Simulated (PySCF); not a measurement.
# CF3SO3H: NMR shifts at several levels of theory

How much do the NMR shifts of CF3SO3H (`O=S(=O)(O)C(F)(F)F`) depend on the level of theory, and what does each level cost?

The runs use PySCF 2.14.0, with density-fitted response routines of our own; the level of theory stands in each step. All values are computed, except where a source is named. Atoms are numbered from 0 throughout.

**The experiment to reproduce.**

G. Saielli, R. Bini, A. Bagno, Computational 19F NMR. 2. Organic compounds, RSC Adv. 2014, ESI (exp. from Berger-Braun-Kalinowski 1994 and Everett 1995) reports: ¹⁹F shift of F5, F6, F7 against CFCl3 (phase not stated) -80 ppm.

How close the calculation comes is told below.

## 1. The molecule as given

9 atoms, charge 0, multiplicity 1; geometry from: GFN2-xTB.

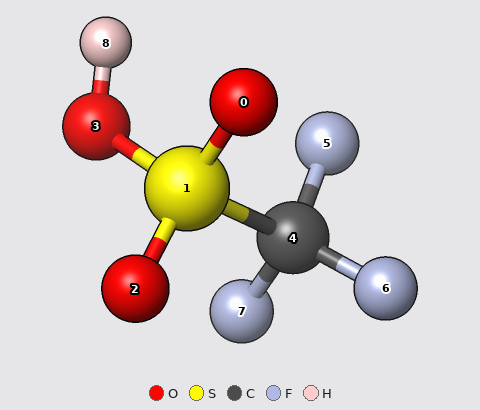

The starting geometry (oxygen red, sulfur yellow, carbon dark grey, fluorine light blue, hydrogen pink), atoms numbered; sticks join atoms by distance.

## 2. Optimising the geometry at PBE0-D3(BJ)/def2-SVP

What the job is given:

```
{"job": {"xc": "PBE0", "basis": "def2-SVP", "d3": "d3bj", "grid": 1, "kind": "geom"}, "charge": 0, "multiplicity": 1}
O     -0.931004     0.032732     1.615410
S     -0.788164    -0.258770     0.233579
O     -1.397175    -1.389408    -0.351246
O     -1.135786     1.036177    -0.608084
C      1.039005    -0.315635    -0.147301
F      1.565024     0.847987     0.224308
F      1.638746    -1.291478     0.512391
F      1.231909    -0.477157    -1.444959
H     -1.208994     1.821547    -0.059277
```

The log of the run:

```text
step   0  E = -960.77013410  max force = 0.035975
step   1  E = -960.77194488  max force = 0.009551
step   2  E = -960.77330530  max force = 0.005123
step   3  E = -960.77358007  max force = 0.002818
step   4  E = -960.77362289  max force = 0.001392
step   5  E = -960.77365198  max force = 0.000968
step   6  E = -960.77367667  max force = 0.002937
step   7  E = -960.77369222  max force = 0.002544
step   8  E = -960.77370287  max force = 0.000873
step   9  E = -960.77371003  max force = 0.001053
step  10  E = -960.77371485  max force = 0.002422
step  11  E = -960.77371826  max force = 0.002859
step  12  E = -960.77372319  max force = 0.001647
step  13  E = -960.77372883  max force = 0.000194
optimisation converged
```

It took 71 s on 1 thread, shared host.

Along the way:

```csv
step,energy from step 0 (eV),largest force component (eV/Å)
0,0.0000,1.8499
1,-0.0493,0.4911
2,-0.0863,0.2634
3,-0.0938,0.1449
4,-0.0949,0.0716
5,-0.0957,0.0498
6,-0.0964,0.1510
7,-0.0968,0.1308
8,-0.0971,0.0449
9,-0.0973,0.0541
10,-0.0974,0.1245
11,-0.0975,0.1470
12,-0.0977,0.0847
13,-0.0978,0.0100
```

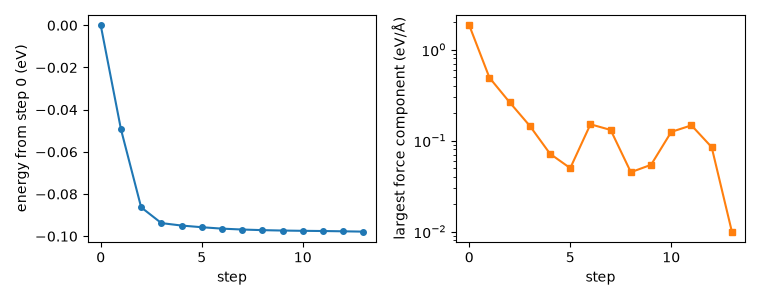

Energy and largest force along the relaxation.

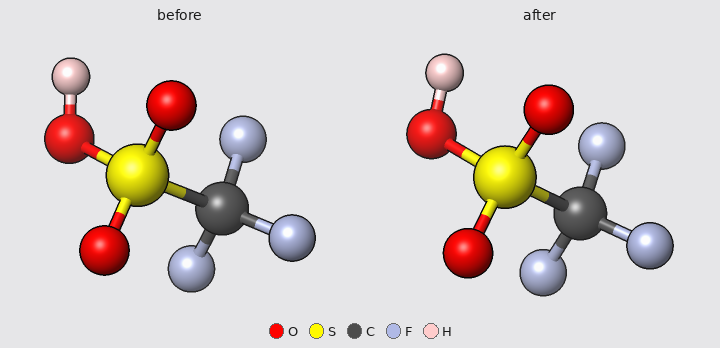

The geometry before (left) and after (right).

Distances of close pairs at the start and the end, largest changes first:

| bond | before (Å) | after (Å) | change (Å) |
| --- | --- | --- | --- |
| S1–O3 | 1.583 | 1.609 | +0.026 |
| O0–S1 | 1.419 | 1.445 | +0.025 |
| S1–O2 | 1.411 | 1.436 | +0.024 |
| S1–C4 | 1.867 | 1.855 | -0.013 |
| O3–H8 | 0.961 | 0.971 | +0.010 |
| C4–F7 | 1.322 | 1.315 | -0.007 |
| C4–F5 | 1.330 | 1.324 | -0.006 |
| C4–F6 | 1.322 | 1.316 | -0.005 |

The final coordinates are the input of the step that follows.

```csv
at the end point,value
point group (found at 0.08 Å tolerance),C1
"rotational constants (GHz, main isotopes)","2.626, 1.573, 1.563"
dipole moment (D),2.74
```

## 3. Nuclear shieldings: BLYP/pcSseg-1

What the job is given:

```
{"job": {"kind": "nmr", "xc": "BLYP", "basis": "pcSseg-1", "pop": false}, "charge": 0, "multiplicity": 1}
O     -0.755313    -0.045942     1.715848
S     -0.755979    -0.283576     0.290875
O     -1.400071    -1.397061    -0.346329
O     -1.248278     1.050383    -0.463044
C      1.017051    -0.283097    -0.253097
F      1.570189     0.870116     0.089041
F      1.641033    -1.271245     0.352968
F      1.093351    -0.438846    -1.556814
H     -1.149232     1.802243     0.143575
```

Level: GIAO BLYP/pcSseg-1 NMR shielding, non-relativistic, gas phase.

The log of the run:

```text
coarse grid: 9848 points
cycle   1  E = -961.2602498461  dE =  2.281e+00  |g| = 1.766e+00  |ddm| = 3.148e+00
cycle   2  E = -957.9624247754  dE =  3.298e+00  |g| = 4.540e+00  |ddm| = 4.172e+00
cycle   3  E = -961.7295647534  dE = -3.767e+00  |g| = 5.622e-01  |ddm| = 3.502e+00
cycle   4  E = -961.7521812808  dE = -2.262e-02  |g| = 4.583e-01  |ddm| = 6.817e-01
cycle   5  E = -961.7857957336  dE = -3.361e-02  |g| = 1.156e-01  |ddm| = 3.306e-01
cycle   6  E = -961.7881156198  dE = -2.320e-03  |g| = 4.584e-02  |ddm| = 1.127e-01
cycle   7  E = -961.7884326403  dE = -3.170e-04  |g| = 1.940e-02  |ddm| = 3.882e-02
cycle   8  E = -961.7884986809  dE = -6.604e-05  |g| = 4.618e-03  |ddm| = 1.460e-02
cycle   9  E = -961.7885028441  dE = -4.163e-06  |g| = 1.022e-03  |ddm| = 4.741e-03
final grid: 96768 points
cycle  10  E = -961.9162850325  dE = -3.637e-05  |g| = 1.049e-02  |ddm| = 1.653e-02
cycle  11  E = -961.9162346724  dE =  5.036e-05  |g| = 2.084e-02  |ddm| = 1.495e-02
cycle  12  E = -961.9162994379  dE = -6.477e-05  |g| = 2.516e-03  |ddm| = 1.164e-02
cycle  13  E = -961.9163005882  dE = -1.150e-06  |g| = 5.831e-04  |ddm| = 2.104e-03
cycle  14  E = -961.9163006342  dE = -4.596e-08  |g| = 2.448e-04  |ddm| = 4.826e-04
cycle  15  E = -961.9163006442  dE = -9.994e-09  |g| = 7.751e-05  |ddm| = 2.175e-04
cycle  16  E = -961.9163006451  dE = -9.259e-10  |g| = 2.949e-05  |ddm| = 6.169e-05
converged SCF energy = -961.9163006451

GIAO shielding tensors (ppm)
atom      isotropic    diamagn.    paramagn.     s11        s22        s33       span
  0 O       84.719     400.471    -315.752     27.843     84.955    141.361    113.518
  1 S      162.384    1051.348    -888.964     -6.387    100.108    393.429    399.817
  2 O       99.905     398.202    -298.298     57.074    105.254    137.386     80.312
  3 O      119.431     394.326    -274.896     34.996     50.055    273.241    238.245
  4 C       43.743     247.981    -204.238     32.425     47.619     51.185     18.761
  5 F      246.273     475.146    -228.873    188.693    214.596    335.531    146.838
  6 F      249.514     472.447    -222.933    192.894    228.004    327.644    134.750
  7 F      246.341     473.362    -227.021    191.898    219.524    327.602    135.703
  8 H       26.653      31.429      -4.776     21.601     22.822     35.536     13.935
```

Run time: 18 s. Hardware: 1 thread, shared host.

The references, computed at this level on geometries of the same kind, shield at (ppm): ¹H TMS 31.36, ¹³C TMS 175.3, ¹⁹F CFCl3 145.5, ¹⁷O H2O 333.7, ³³S CS2 482. Their shielding less the atom's gives the shift. The references are single molecules in the gas phase, so shifts against H2O, NH3, PH3, H3PO4 or CFCl3 are not on the usual liquid scales and can be off by tens of ppm. Atoms listed in one row are averaged.

```
     atoms                        environment  σ (ppm)  δ (ppm)  measured
        C4                         CF3 carbon     43.7    131.6         –
        H8  hydrogen on an oxygen bonded to S    26.65     4.71         –
    O0, O2                         S=O oxygen     92.3    241.4         –
        O3              oxygen bonded to S, H    119.4    214.2         –
        S1                    sulfonyl sulfur      162      320         –
F5, F6, F7          fluorine of an SCF3 group    247.4   -101.9     -80.0
```

Measured values: G. Saielli, R. Bini, A. Bagno, Computational 19F NMR. 2. Organic compounds, RSC Adv. 2014, ESI (exp. from Berger-Braun-Kalinowski 1994 and Everett 1995), against CFCl3.

## 4. Shielding tensors: B3LYP/pcSseg-1

Settings changed since step 3:

```diff
@@ -1,2 +1,2 @@
-{"job": {"kind": "nmr", "xc": "BLYP", "basis": "pcSseg-1", "pop": false}, "charge": 0, "multiplicity": 1}
+{"job": {"kind": "nmr", "xc": "B3LYP", "basis": "pcSseg-1", "pop": false}, "charge": 0, "multiplicity": 1}
 O     -0.755313    -0.045942     1.715848
```

With the program's defaults for keys left out, this is: GIAO B3LYP/pcSseg-1 NMR shielding, non-relativistic, gas phase.

The log of the run:

```text
coarse grid: 9848 points
cycle   1  E = -961.4114918236  dE =  2.313e+00  |g| = 1.633e+00  |ddm| = 3.112e+00
cycle   2  E = -959.8233135078  dE =  1.588e+00  |g| = 3.424e+00  |ddm| = 3.188e+00
cycle   3  E = -961.8561647587  dE = -2.033e+00  |g| = 3.182e-01  |ddm| = 2.403e+00
cycle   4  E = -961.8646483057  dE = -8.484e-03  |g| = 2.376e-01  |ddm| = 3.433e-01
cycle   5  E = -961.8738680284  dE = -9.220e-03  |g| = 3.987e-02  |ddm| = 1.538e-01
cycle   6  E = -961.8741463486  dE = -2.783e-04  |g| = 1.356e-02  |ddm| = 3.559e-02
cycle   7  E = -961.8741710400  dE = -2.469e-05  |g| = 6.267e-03  |ddm| = 1.139e-02
cycle   8  E = -961.8741778843  dE = -6.844e-06  |g| = 1.194e-03  |ddm| = 4.366e-03
final grid: 96768 points
cycle   9  E = -961.9707121285  dE = -2.728e-05  |g| = 5.697e-03  |ddm| = 1.205e-02
cycle  10  E = -961.9707020584  dE =  1.007e-05  |g| = 9.633e-03  |ddm| = 7.858e-03
cycle  11  E = -961.9707166493  dE = -1.459e-05  |g| = 1.142e-03  |ddm| = 5.770e-03
cycle  12  E = -961.9707168658  dE = -2.164e-07  |g| = 3.304e-04  |ddm| = 8.784e-04
cycle  13  E = -961.9707168819  dE = -1.618e-08  |g| = 1.194e-04  |ddm| = 2.625e-04
cycle  14  E = -961.9707168842  dE = -2.256e-09  |g| = 4.516e-05  |ddm| = 1.015e-04
cycle  15  E = -961.9707168845  dE = -3.306e-10  |g| = 1.132e-05  |ddm| = 3.380e-05
converged SCF energy = -961.9707168845

GIAO shielding tensors (ppm)
atom      isotropic    diamagn.    paramagn.     s11        s22        s33       span
  0 O       95.130     399.727    -304.597     38.851     96.287    150.253    111.402
  1 S      166.592    1050.483    -883.892      1.775    103.932    394.068    392.293
  2 O      108.921     397.493    -288.572     66.579    113.766    146.418     79.839
  3 O      127.868     394.392    -266.524     44.509     59.471    279.623    235.114
  4 C       51.793     246.729    -194.937     42.472     54.805     58.100     15.628
  5 F      259.900     474.616    -214.716    198.798    231.560    349.341    150.543
  6 F      262.809     471.957    -209.148    202.283    243.492    342.654    140.371
  7 F      259.548     472.835    -213.287    201.229    235.169    342.247    141.017
  8 H       26.510      31.022      -4.512     21.295     22.486     35.747     14.452
```

It took 13 s on 1 thread, shared host.

This run: δ C4 127.4, O0 232.0, O3 206.2, S1 319, H8 4.87 ppm (means over like atoms).

## 5. Shielding tensors: PBE0/STO-3G

Settings changed since step 4:

```diff
@@ -1,2 +1,2 @@
-{"job": {"kind": "nmr", "xc": "B3LYP", "basis": "pcSseg-1", "pop": false}, "charge": 0, "multiplicity": 1}
+{"job": {"kind": "nmr", "xc": "PBE0", "basis": "STO-3G", "pop": true}, "charge": 0, "multiplicity": 1}
 O     -0.755313    -0.045942     1.715848
```

Level: GIAO PBE0/STO-3G NMR shielding, non-relativistic, gas phase.

The log of the run:

```text
coarse grid: 9848 points
cycle   1  E = -948.1812899618  dE =  2.878e+00  |g| = 1.336e+00  |ddm| = 4.502e+00
cycle   2  E = -947.0439730903  dE =  1.137e+00  |g| = 2.274e+00  |ddm| = 5.774e+00
cycle   3  E = -948.7027007910  dE = -1.659e+00  |g| = 5.331e-01  |ddm| = 4.436e+00
cycle   4  E = -948.8039135040  dE = -1.012e-01  |g| = 1.065e-01  |ddm| = 1.060e+00
cycle   5  E = -948.8071027083  dE = -3.189e-03  |g| = 5.141e-02  |ddm| = 2.758e-01
cycle   6  E = -948.8079560966  dE = -8.534e-04  |g| = 2.418e-02  |ddm| = 1.184e-01
cycle   7  E = -948.8081506747  dE = -1.946e-04  |g| = 2.576e-03  |ddm| = 4.105e-02
cycle   8  E = -948.8081529201  dE = -2.245e-06  |g| = 6.586e-04  |ddm| = 5.115e-03
final grid: 96768 points
cycle   9  E = -948.7321976214  dE = -4.277e-06  |g| = 3.517e-03  |ddm| = 1.598e-02
cycle  10  E = -948.7321957258  dE =  1.896e-06  |g| = 4.339e-03  |ddm| = 1.419e-02
cycle  11  E = -948.7322018727  dE = -6.147e-06  |g| = 5.341e-04  |ddm| = 7.790e-03
cycle  12  E = -948.7322019627  dE = -8.996e-08  |g| = 1.057e-04  |ddm| = 1.008e-03
cycle  13  E = -948.7322019668  dE = -4.142e-09  |g| = 2.516e-05  |ddm| = 2.306e-04
cycle  14  E = -948.7322019669  dE = -4.479e-11  |g| = 2.364e-05  |ddm| = 6.852e-05
converged SCF energy = -948.7322019669

GIAO shielding tensors (ppm)
atom      isotropic    diamagn.    paramagn.     s11        s22        s33       span
  0 O      198.656     388.855    -190.198     76.376    186.964    332.628    256.252
  1 S      642.451    1036.877    -394.426    491.179    578.450    857.723    366.544
  2 O      215.501     387.416    -171.914     56.165    218.847    371.493    315.328
  3 O      263.287     382.510    -119.224    210.505    242.306    337.049    126.544
  4 C      142.931     258.448    -115.517    122.011    153.080    153.700     31.689
  5 F      382.622     453.765     -71.143    351.881    372.521    423.463     71.582
  6 F      380.861     452.841     -71.981    342.529    374.035    426.018     83.489
  7 F      382.504     452.824     -70.320    345.693    375.599    426.220     80.528
  8 H       31.562      30.105       1.457     26.419     27.730     40.537     14.118
```

It took 3.6 s on 1 thread, shared host.

In short: δ C4 91.8, O0 134.6, O3 78.4, S1 -18, H8 1.04 ppm (means over like atoms).

(Part 1 of 2 ends here.)
